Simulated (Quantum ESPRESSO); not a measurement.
## CrI2: spin-resolved density of states

Aim: the densities of states of CrI2 in the lowest state of several starts.

Program: Quantum ESPRESSO 7.5. Level of theory: PBEsol with U = 3.5 eV on Cr d (ortho-atomic projectors); plane waves with GBRV 1.5 PBEsol potentials, no spin-orbit coupling. Results are calculated unless marked as measured.

### Step 1. The structure

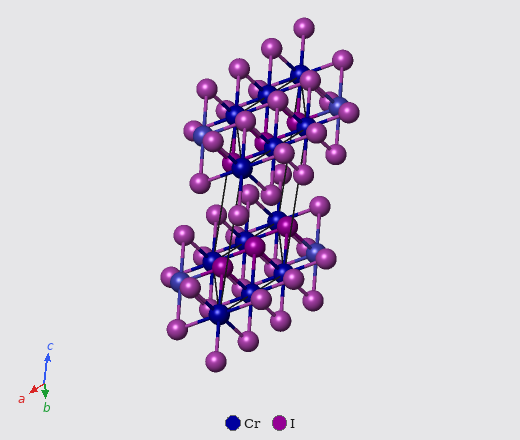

The starting structure, seen slightly off an axis (chromium blue, iodine purple). Some periodic images of atoms are drawn too.

The cell comes from Materials Project 2023-11-01, a database of computed structures, and need not be the stable phase.

### Step 2. Ground-state run

This state came out lowest in a comparison of starts that is told elsewhere.

File pw.in:

```
&CONTROL
  calculation = 'scf'
  prefix = 'pwscf'
  outdir = './tmp'
  pseudo_dir = './pseudo'
  disk_io = 'low'
/
&SYSTEM
  ibrav = 0
  celldm(1) = 8
  nat = 6
  ntyp = 3
  ecutwfc = 40
  ecutrho = 280
  nbnd = 42
  occupations = 'smearing'
  smearing = 'fd'
  degauss = 0.00367493
  nspin = 2
  starting_magnetization(1) = 0.2143
  starting_magnetization(2) = -0.2143
  starting_magnetization(3) = 0
/
&ELECTRONS
  conv_thr = 1.2d-08
  electron_maxstep = 150
  mixing_beta = 0.3
/
ATOMIC_SPECIES
Cr1    51.9961 cr_pbesol_v1.5.uspp.F.UPF
Cr2    51.9961 cr_pbesol_v1.5.uspp.F.UPF
I     126.9045 i_pbesol_v1.uspp.F.UPF
CELL_PARAMETERS alat
   1.8592316141527   -0.9323355954012    0.0000000000000
   1.8592316141527    0.0000000000000    0.0000000000000
  -0.8202580648915    0.0000000000000    1.7276575429995
ATOMIC_POSITIONS crystal
Cr1     0.0000000000    0.0000000000    0.0000000000
Cr2     0.5000000000    0.0000000000    0.0000000000
I       0.0000000000    0.2763630000    0.7767380000
I       0.5000000000    0.2763630000    0.7767380000
I       0.0000000000    0.7236370000    0.2232620000
I       0.5000000000    0.7236370000    0.2232620000
K_POINTS automatic
3 6 6 0 0 0
HUBBARD {ortho-atomic}
U Cr1-3d 3.5000
U Cr2-3d 3.5000
```

Started as:

```bash
OMP_NUM_THREADS=1 mpirun -n 4 pw.x -nk 4 -in pw.in > pw.out
```

What it wrote:

```text
Program PWSCF v.7.5 starts

     Message from routine setup:
     using ibrav=0 with symmetry is DISCOURAGED, use correct ibrav instead

     K-points division:     npool     =       4
     Subspace diagonalization in iterative solution of the eigenvalue problem:

     bravais-lattice index     =            0
     lattice parameter (alat)  =       8.0000  a.u.
     unit-cell volume          =    1533.3221 (a.u.)^3
     number of atoms/cell      =            6
     number of atomic types    =            3
     number of electrons       =        56.00
     number of Kohn-Sham states=           42
     kinetic-energy cutoff     =      40.0000  Ry
     charge density cutoff     =     280.0000  Ry
     scf convergence threshold =      1.2E-08
     mixing beta               =       0.3000
     number of iterations used =            8  plain     mixing
     Exchange-correlation= SLA  PW   PSX  PSC
                           (   1   4  10   8   0   0   0)
     Hubbard projectors: ortho-atomic
     Hubbard parameters of DFT+U (Dudarev formulation) in eV:
     U(Cr1-3d) =  3.5000
     U(Cr2-3d) =  3.5000

     Internal variables: lda_plus_u =T, lda_plus_u_kind = 0

     Internal variables: orbital_resolved =F, hub_pot_fix =F, apply_U = F

     celldm(1)=   8.000000  celldm(2)=   0.000000  celldm(3)=   0.000000
     celldm(4)=   0.000000  celldm(5)=   0.000000  celldm(6)=   0.000000

     crystal axes: (cart. coord. in units of alat)
               a(1) = (   1.859232  -0.932336   0.000000 )
               a(2) = (   1.859232   0.000000   0.000000 )
               a(3) = (  -0.820258   0.000000   1.727658 )

     reciprocal axes: (cart. coord. in units 2 pi/alat)
               b(1) = (  0.000000 -1.072575  0.000000 )
               b(2) = (  0.537857  1.072575  0.255364 )
               b(3) = ( -0.000000  0.000000  0.578818 )

     PseudoPot. # 1 for Cr read from file:
     cr_pbesol_v1.5.uspp.F.UPF
     Pseudo is Ultrasoft + core correction, Zval = 14.0

     PseudoPot. # 2 for Cr read from file:
     cr_pbesol_v1.5.uspp.F.UPF
     Pseudo is Ultrasoft + core correction, Zval = 14.0

     PseudoPot. # 3 for I  read from file:
     i_pbesol_v1.uspp.F.UPF
     Pseudo is Ultrasoft + core correction, Zval =  7.0

     atomic species   valence    mass     pseudopotential
     Cr1              14.00    51.99610     Cr( 1.00)
     Cr2              14.00    51.99610     Cr( 1.00)
     I                 7.00   126.90450     I ( 1.00)

     Starting magnetic structure
     atomic species   magnetization
     Cr1             0.214
     Cr2            -0.214
     I               0.000

      4 Sym. Ops., with inversion, found

   Cartesian axes

     site n.     atom                  positions (alat units)
         1        Cr1    tau(   1) = (   0.0000000   0.0000000   0.0000000  )
         2        Cr2    tau(   2) = (   0.9296158  -0.4661678   0.0000000  )
         3        I      tau(   3) = (  -0.1233028   0.0000000   1.3419373  )
         4        I      tau(   4) = (   0.8063130  -0.4661678   1.3419373  )
         5        I      tau(   5) = (   1.1622763   0.0000000   0.3857203  )
         6        I      tau(   6) = (   2.0918921  -0.4661678   0.3857203  )

     number of k points=    40  Fermi-Dirac smearing, width (Ry)=  0.0037
                       cart. coord. in units 2pi/alat
        k(    1) = (   0.0000000   0.0000000   0.0000000), wk =   0.0092593
        k(    2) = (   0.0000000   0.0000000   0.0964697), wk =   0.0185185
        k(    3) = (   0.0000000   0.0000000   0.1929395), wk =   0.0185185
        k(    4) = (   0.0000000   0.0000000  -0.2894092), wk =   0.0092593
        k(    5) = (   0.0896428   0.1787625   0.0425606), wk =   0.0370370
        [... 35 further k-points ...]

     Dense  grid:   121315 G-vectors     FFT dimensions: (  90,  80,  81)

     Smooth grid:    52353 G-vectors     FFT dimensions: (  72,  60,  64)

     Check: negative core charge=   -0.000002
     Generating pointlists ...
     new r_m :   0.2674 (alat units)  2.1392 (a.u.) for type    1
     new r_m :   0.2674 (alat units)  2.1392 (a.u.) for type    2
     new r_m :   0.2674 (alat units)  2.1392 (a.u.) for type    3

     Initial potential from superposition of free atoms

     starting charge      53.9996, renormalised to      56.0000

     negative rho (up, down):  1.445E-03 1.445E-03

     STARTING HUBBARD OCCUPATIONS:

     =================== HUBBARD OCCUPATIONS ===================
     ------------------------ ATOM    1 ------------------------
     Tr[ns(  1)] (up, down, total) =   3.40000  0.00000  3.40000
     Atomic magnetic moment for atom   1 =   3.40000
     [... lines left out ...]
     ------------------------ ATOM    2 ------------------------
     Tr[ns(  2)] (up, down, total) =   0.00000  3.40000  3.40000
     Atomic magnetic moment for atom   2 =  -3.40000
     [... lines left out ...]
     Number of occupied Hubbard levels =    6.8000

     Atomic wfc used for Hubbard projectors are orthogonalized

     Starting wfcs are   36 randomized atomic wfcs +    6 random wfcs

     Self-consistent Calculation

     iteration #  1     ecut=    40.00 Ry     beta= 0.30
     Davidson diagonalization with overlap
     ethr =  1.00E-02,  avg # of iterations =  5.2

     =================== HUBBARD OCCUPATIONS ===================
     ------------------------ ATOM    1 ------------------------
     Tr[ns(  1)] (up, down, total) =   4.31378  0.25233  4.56611
     Atomic magnetic moment for atom   1 =   4.06144
     [... lines left out ...]
     ------------------------ ATOM    2 ------------------------
     Tr[ns(  2)] (up, down, total) =   0.25234  4.31370  4.56604
     Atomic magnetic moment for atom   2 =  -4.06136
     [... lines left out ...]
     Number of occupied Hubbard levels =    9.1321

     Threshold (ethr) on eigenvalues was too large:
     Diagonalizing with lowered threshold

     Davidson diagonalization with overlap
     ethr =  7.23E-04,  avg # of iterations =  2.5

     negative rho (up, down):  1.422E-03 1.422E-03

     total energy              =    -611.13356287 Ry
     estimated scf accuracy    <       0.43673812 Ry

     total magnetization       =     0.00 Bohr mag/cell
     absolute magnetization    =     8.75 Bohr mag/cell

     iteration #  2     ecut=    40.00 Ry     beta= 0.30
     Davidson diagonalization with overlap
     ethr =  7.80E-04,  avg # of iterations =  3.0

     negative rho (up, down):  1.711E-03 1.711E-03

     total energy              =    -611.20402391 Ry
     estimated scf accuracy    <       0.08129583 Ry

     total magnetization       =    -0.00 Bohr mag/cell
     absolute magnetization    =     8.58 Bohr mag/cell

     [... further iterations left out ...]

     iteration # 10     ecut=    40.00 Ry     beta= 0.30
     Davidson diagonalization with overlap
     ethr =  5.49E-09,  avg # of iterations =  2.2

     negative rho (up, down):  4.134E-03 4.134E-03

     total energy              =    -611.23674100 Ry
     estimated scf accuracy    <       0.00000021 Ry

     total magnetization       =     0.00 Bohr mag/cell
     absolute magnetization    =     8.90 Bohr mag/cell

     iteration # 11     ecut=    40.00 Ry     beta= 0.30
     Davidson diagonalization with overlap
     ethr =  3.84E-10,  avg # of iterations =  4.5

     negative rho (up, down):  4.133E-03 4.133E-03

     Magnetic moment per site  (integrated on atomic sphere of radius R)
     atom   1 (R=0.267)  charge= 12.3906  magn=  3.7592
     atom   2 (R=0.267)  charge= 12.3906  magn= -3.7592
     atom   3 (R=0.267)  charge=  4.1798  magn=  0.0827
     atom   4 (R=0.267)  charge=  4.1798  magn= -0.0827
     atom   5 (R=0.267)  charge=  4.1798  magn=  0.0827
     atom   6 (R=0.267)  charge=  4.1798  magn= -0.0827

     End of self-consistent calculation

     =================== HUBBARD OCCUPATIONS ===================
     ------------------------ ATOM    1 ------------------------
     Tr[ns(  1)] (up, down, total) =   4.28412  0.21421  4.49833
     Atomic magnetic moment for atom   1 =   4.06991
     [... lines left out ...]
     ------------------------ ATOM    2 ------------------------
     Tr[ns(  2)] (up, down, total) =   0.21420  4.28412  4.49832
     Atomic magnetic moment for atom   2 =  -4.06991
     [... lines left out ...]
     Number of occupied Hubbard levels =    8.9966

     [... lines left out ...]
     the Fermi energy is     4.0236 ev

!    total energy              =    -611.23674163 Ry
     estimated scf accuracy    <          6.1E-09 Ry
     smearing contrib. (-TS)   =      -0.00000000 Ry
     internal energy E=F+TS    =    -611.23674163 Ry

     The total energy is F=E-TS. E is the sum of the following terms:
     one-electron contribution =    -374.21976404 Ry
     hartree contribution      =     201.25983440 Ry
     xc contribution           =    -236.35093718 Ry
     ewald contribution        =    -202.05509450 Ry
     Hubbard energy            =       0.12921969 Ry

     total magnetization       =     0.00 Bohr mag/cell
     absolute magnetization    =     8.90 Bohr mag/cell

     convergence has been achieved in  11 iterations

=------------------------------------------------------------------------------=
   JOB DONE.
=------------------------------------------------------------------------------=
```

Wall time 3.4 min (4 MPI ranks of Arm Neoverse V2, shared host); peak memory 1.5 GiB; 13 min of CPU time.

Spin moment in the atom's sphere by atom:

| atom | spin moment in the atom's sphere (μB) |
| --- | --- |
| Cr1 | 3.76 |
| Cr2 | -3.76 |
| I3 | 0.08 |
| I4 | -0.08 |
| I5 | 0.08 |
| I6 | -0.08 |

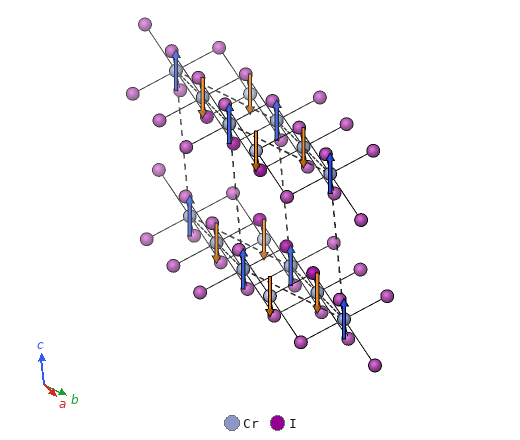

Spin moment in the atom's sphere as arrows, the longest 3.76 μB. Up and down stand for the sign. Arrows give size and sign along the axis of quantisation, drawn up and down the page. The two directions have two colours. Some periodic images of atoms are drawn too.

This step gave:

```
smearing term TS       : 1.20e-8 eV
magnetization          : 0 μB
absolute magnetization : 8.899 μB
final state            : antiferromagnetic
```

### Step 3. Projected density of states

File projwfc.in:

```
&PROJWFC
  prefix = 'pwscf'
  outdir = './tmp'
  filpdos = 'pdos'
  ngauss = 0
  degauss = 0.01
  DeltaE = 0.05
  Emin = -4.98
  Emax = 9.02
/
```

Started as:

```bash
OMP_NUM_THREADS=1 mpirun -n 4 projwfc.x -nk 4 -in projwfc.in > projwfc.out
```

What it wrote:

```text
[banner, memory and clock lines left out]
Program PROJWFC v.7.5 starts

     [... lines left out ...]
     IMPORTANT: XC functional enforced from input :
     Exchange-correlation= PBESOL
                           (   1   4  10   8   0   0   0)
     Any further DFT definition will be discarded
     Please, verify this is what you really want

     G-vector sticks info

     Check: negative core charge=   -0.000002

     negative rho (up, down):  4.133E-03 4.133E-03

     Gaussian broadening (read from input): ngauss,degauss=   0    0.010000

     Calling projwave ....

  Problem Sizes
  natomwfc =           36
  nbnd     =           42
  nkstot   =           80
  npwx     =         6602
  nkb      =          108

     Atomic states used for projection
     (read from pseudopotential files):

     state #   1: atom   1 (Cr1), wfc  1 (l=0 m= 1)
     state #   2: atom   1 (Cr1), wfc  2 (l=1 m= 1)
     state #   3: atom   1 (Cr1), wfc  2 (l=1 m= 2)
     state #   4: atom   1 (Cr1), wfc  2 (l=1 m= 3)
     state #   5: atom   1 (Cr1), wfc  3 (l=0 m= 1)
     state #   6: atom   1 (Cr1), wfc  4 (l=2 m= 1)
     state #   7: atom   1 (Cr1), wfc  4 (l=2 m= 2)
     state #   8: atom   1 (Cr1), wfc  4 (l=2 m= 3)
     state #   9: atom   1 (Cr1), wfc  4 (l=2 m= 4)
     state #  10: atom   1 (Cr1), wfc  4 (l=2 m= 5)
     state #  11: atom   2 (Cr2), wfc  1 (l=0 m= 1)
     state #  12: atom   2 (Cr2), wfc  2 (l=1 m= 1)
     state #  13: atom   2 (Cr2), wfc  2 (l=1 m= 2)
     state #  14: atom   2 (Cr2), wfc  2 (l=1 m= 3)
     state #  15: atom   2 (Cr2), wfc  3 (l=0 m= 1)
     state #  16: atom   2 (Cr2), wfc  4 (l=2 m= 1)
     state #  17: atom   2 (Cr2), wfc  4 (l=2 m= 2)
     state #  18: atom   2 (Cr2), wfc  4 (l=2 m= 3)
     state #  19: atom   2 (Cr2), wfc  4 (l=2 m= 4)
     state #  20: atom   2 (Cr2), wfc  4 (l=2 m= 5)
     state #  21: atom   3 (I  ), wfc  1 (l=0 m= 1)
     state #  22: atom   3 (I  ), wfc  2 (l=1 m= 1)
     state #  23: atom   3 (I  ), wfc  2 (l=1 m= 2)
     state #  24: atom   3 (I  ), wfc  2 (l=1 m= 3)
     state #  25: atom   4 (I  ), wfc  1 (l=0 m= 1)
     state #  26: atom   4 (I  ), wfc  2 (l=1 m= 1)
     state #  27: atom   4 (I  ), wfc  2 (l=1 m= 2)
     state #  28: atom   4 (I  ), wfc  2 (l=1 m= 3)
     state #  29: atom   5 (I  ), wfc  1 (l=0 m= 1)
     state #  30: atom   5 (I  ), wfc  2 (l=1 m= 1)
     state #  31: atom   5 (I  ), wfc  2 (l=1 m= 2)
     state #  32: atom   5 (I  ), wfc  2 (l=1 m= 3)
     state #  33: atom   6 (I  ), wfc  1 (l=0 m= 1)
     state #  34: atom   6 (I  ), wfc  2 (l=1 m= 1)
     state #  35: atom   6 (I  ), wfc  2 (l=1 m= 2)
     state #  36: atom   6 (I  ), wfc  2 (l=1 m= 3)

 [... projections of the bands left out ...]

Lowdin Charges:

     Atom #   1: total charge =  13.0511, s =  2.5546, p =  5.9981, d =  4.4983,
                 spin up      =   8.6063, s =  1.3227,
                 spin up      =   8.6063, p =  2.9995, pz=  0.9998, px=  0.9998, py=  0.9999,
                 spin up      =   8.6063, d =  4.2841, dz2=  0.9826, dxz=  0.9785, dyz=  0.5267, dx2-y2=  0.9790, dxy=  0.8173,
                 spin down    =   4.4448, s =  1.2319,
                 spin down    =   4.4448, p =  2.9987, pz=  0.9996, px=  0.9995, py=  0.9996,
                 spin down    =   4.4448, d =  0.2142, dz2=  0.0164, dxz=  0.0281, dyz=  0.0981, dx2-y2=  0.0263, dxy=  0.0452,
                 polarization =   4.1615, s =  0.0908, p =  0.0008, d =  4.0699,
     Atom #   2: total charge =  13.0510, s =  2.5546, p =  5.9981, d =  4.4983,
                 spin up      =   4.4448, s =  1.2319,
                 spin up      =   4.4448, p =  2.9987, pz=  0.9996, px=  0.9995, py=  0.9996,
                 spin up      =   4.4448, d =  0.2142, dz2=  0.0164, dxz=  0.0281, dyz=  0.0981, dx2-y2=  0.0263, dxy=  0.0452,
                 spin down    =   8.6063, s =  1.3227,
                 spin down    =   8.6063, p =  2.9995, pz=  0.9998, px=  0.9998, py=  0.9999,
                 spin down    =   8.6063, d =  4.2841, dz2=  0.9826, dxz=  0.9785, dyz=  0.5267, dx2-y2=  0.9790, dxy=  0.8173,
                 polarization =  -4.1615, s = -0.0908, p = -0.0008, d = -4.0699,
     Atom #   3: total charge =   7.3712, s =  1.9511, p =  5.4201, d =  0.0000,
                 spin up      =   3.7572, s =  0.9760,
                 spin up      =   3.7572, p =  2.7812, pz=  0.9328, px=  0.9468, py=  0.9016,
                 spin up      =   3.7572, d =  0.0000, dz2=  0.0000, dxz=  0.0000, dyz=  0.0000, dx2-y2=  0.0000, dxy=  0.0000,
                 spin down    =   3.6139, s =  0.9751,
                 spin down    =   3.6139, p =  2.6388, pz=  0.8831, px=  0.9297, py=  0.8261,
                 spin down    =   3.6139, d =  0.0000, dz2=  0.0000, dxz=  0.0000, dyz=  0.0000, dx2-y2=  0.0000, dxy=  0.0000,
                 polarization =   0.1433, s =  0.0009, p =  0.1424, d =  0.0000,
     Atom #   4: total charge =   7.3712, s =  1.9511, p =  5.4201, d =  0.0000,
                 spin up      =   3.6139, s =  0.9751,
                 spin up      =   3.6139, p =  2.6388, pz=  0.8831, px=  0.9297, py=  0.8261,
                 spin up      =   3.6139, d =  0.0000, dz2=  0.0000, dxz=  0.0000, dyz=  0.0000, dx2-y2=  0.0000, dxy=  0.0000,
                 spin down    =   3.7572, s =  0.9760,
                 spin down    =   3.7572, p =  2.7812, pz=  0.9328, px=  0.9468, py=  0.9016,
                 spin down    =   3.7572, d =  0.0000, dz2=  0.0000, dxz=  0.0000, dyz=  0.0000, dx2-y2=  0.0000, dxy=  0.0000,
                 polarization =  -0.1433, s = -0.0009, p = -0.1424, d =  0.0000,
     Atom #   5: total charge =   7.3712, s =  1.9511, p =  5.4201, d =  0.0000,
                 spin up      =   3.7572, s =  0.9760,
                 spin up      =   3.7572, p =  2.7812, pz=  0.9328, px=  0.9468, py=  0.9016,
                 spin up      =   3.7572, d =  0.0000, dz2=  0.0000, dxz=  0.0000, dyz=  0.0000, dx2-y2=  0.0000, dxy=  0.0000,
                 spin down    =   3.6139, s =  0.9751,
                 spin down    =   3.6139, p =  2.6388, pz=  0.8831, px=  0.9297, py=  0.8261,
                 spin down    =   3.6139, d =  0.0000, dz2=  0.0000, dxz=  0.0000, dyz=  0.0000, dx2-y2=  0.0000, dxy=  0.0000,
                 polarization =   0.1433, s =  0.0009, p =  0.1424, d =  0.0000,
     Atom #   6: total charge =   7.3712, s =  1.9511, p =  5.4201, d =  0.0000,
                 spin up      =   3.6139, s =  0.9751,
                 spin up      =   3.6139, p =  2.6388, pz=  0.8831, px=  0.9297, py=  0.8261,
                 spin up      =   3.6139, d =  0.0000, dz2=  0.0000, dxz=  0.0000, dyz=  0.0000, dx2-y2=  0.0000, dxy=  0.0000,
                 spin down    =   3.7572, s =  0.9760,
                 spin down    =   3.7572, p =  2.7812, pz=  0.9328, px=  0.9468, py=  0.9016,
                 spin down    =   3.7572, d =  0.0000, dz2=  0.0000, dxz=  0.0000, dyz=  0.0000, dx2-y2=  0.0000, dxy=  0.0000,
                 polarization =  -0.1433, s = -0.0009, p = -0.1424, d =  0.0000,
     Spilling Parameter:   0.0074
```

It took 2.9 s on 4 MPI ranks; peak memory 0.49 GiB; 12 s of CPU time.

The density of states has structure finer than the step of the table below, so its rows give means over 1 eV, whole bins alone (the curve runs from -9.00 to 5.05 eV). Peaks (eV: height): up -3.1: 7.07, -2.7: 5.35, -2.0: 5.9, 4.2: 7.2; down -3.1: 7.07, -2.7: 5.35, -2.0: 5.9, 4.2: 7.2; Cr1 d up -4.6: 0.577, -2.7: 3.13, -1.0: 1.27, 1.0: 1.41; Cr1 d down 3.9: 3.82, 4.2: 3.91; Cr2 d up 3.9: 3.82, 4.2: 3.91.

Gaussian broadening of 0.136 eV on the SCF mesh. The density of states by energy, zero at the Fermi level; means over each step; 7 of 9 lines; values in states/eV/cell:

| energy (eV) | up | down | Cr1 d up | Cr1 d down | Cr2 d up | Cr2 d down | I3 p up = I4 p down |
| --- | --- | --- | --- | --- | --- | --- | --- |
| -6 | 0 | 0 | 0 | 0 | 0 | 0 | 0 |
| -5 | 0.833 | 0.833 | 0.162 | 0.00215 | 0.00215 | 0.162 | 0.0465 |
| -4 | 2.93 | 2.93 | 0.411 | 0.0172 | 0.0172 | 0.411 | 0.565 |
| -3 | 5.38 | 5.38 | 2.25 | 0.0529 | 0.0529 | 2.25 | 0.853 |
| -2 | 4.73 | 4.73 | 0.855 | 0.112 | 0.112 | 0.855 | 0.946 |
| -1 | 2.13 | 2.13 | 0.585 | 0.0176 | 0.0176 | 0.585 | 0.358 |
| 0 | 0 | 0 | 0 | 0 | 0 | 0 | 0 |
| 1 | 0.968 | 0.968 | 0.597 | 0.00169 | 0.00169 | 0.597 | 0.00144 |
| 2 | 0.0335 | 0.0335 | 0.0186 | 1.1e-4 | 1.1e-4 | 0.0186 | 9.5e-6 |
| 3 | 1.04 | 1.04 | 0.00459 | 0.512 | 0.512 | 0.00459 | 0.0159 |
| 4 | 5.36 | 5.36 | 0.0131 | 2.96 | 2.96 | 0.0131 | 0.0889 |

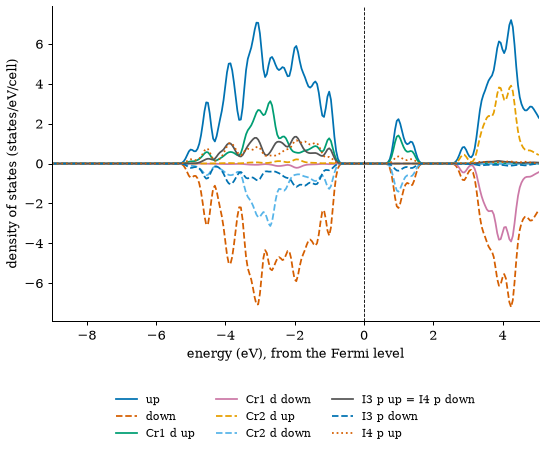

Density of states against energy. Down spins are drawn negative.

### Step 4. What came out

```yaml
state: antiferromagnetic
largest_moment_in_a_sphere: 3.76 μB
```

**Reading.** The most distinct maxima of the density of states (up) lie at -3.85, -3.10, -2.65, -1.95 and 4.25 eV, the highest at 4.25 eV. These are Kohn–Sham states without spin–orbit coupling, on the mesh of the self-consistent run. The moments are opposed on like sites, so the totals of the two spins are equal and the projections on single atoms show the splitting.

[Logs and program files are shortened in this print: banners, set-up blocks, solver, clock and traceback lines can be left out without a mark of their own.]

[Logs are printed without paths, hosts, clocks, repeated set-up lines and the standing remarks that a program may print on its own settings, such as how far it seeks lower states.]

[Hosts, paths, dates, database ids (printed as entryN), source tags and the programs' standing remarks are cut or masked in the printed files.]

[Where a cell is said to come from a database of computed structures, the database is the Materials Project.]
